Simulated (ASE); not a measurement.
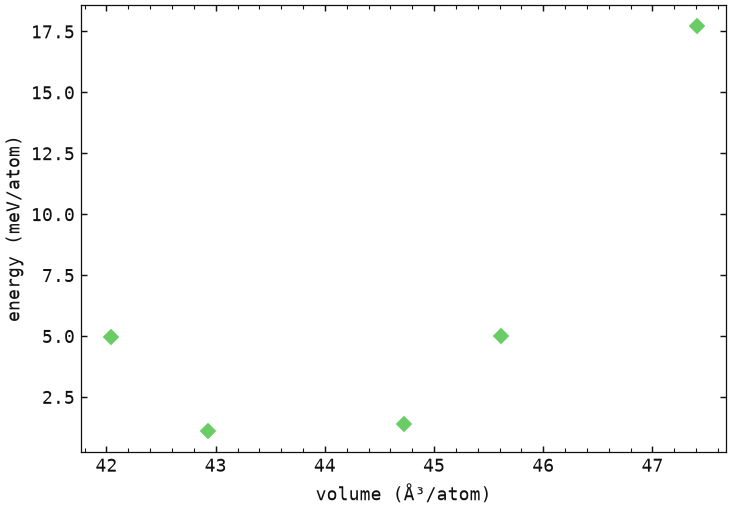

The picture above shows the energy against volume for Ca, space group P6_3/mmc (No. 194).

Cell as given: a = 3.980 Å, b = 3.980 Å, c = 6.520 Å, α = 90.00°, β = 90.00°, γ = 120.00°; 2 atoms.

Computed with ASE ASE 3.29.0: interatomic potential or force field; energies at scaled volumes of the given cell, shape and fractions fixed unless a setting frees them, counted from the fit's minimum, third-order Birch-Murnaghan fit.

method Morse; potentials Morse.

The points at volume 43.83 Å³/atom and 46.51 Å³/atom are left out of the plot. What values does the calculation give there?

```json
{"volume (Å³/atom)": "43.83", "energy (meV/atom)": "0.01"}
{"volume (Å³/atom)": "46.51", "energy (meV/atom)": "10.51"}
```

Caveats: pair parameters drawn not fitted; shape and atomic fractions are frozen while scaling, which makes layered, chain and framework solids too stiff.

Time and hardware: the ASE run behind this took 1.2 s (wall time) on one thread of Arm Neoverse N1. The host was shared with other jobs.
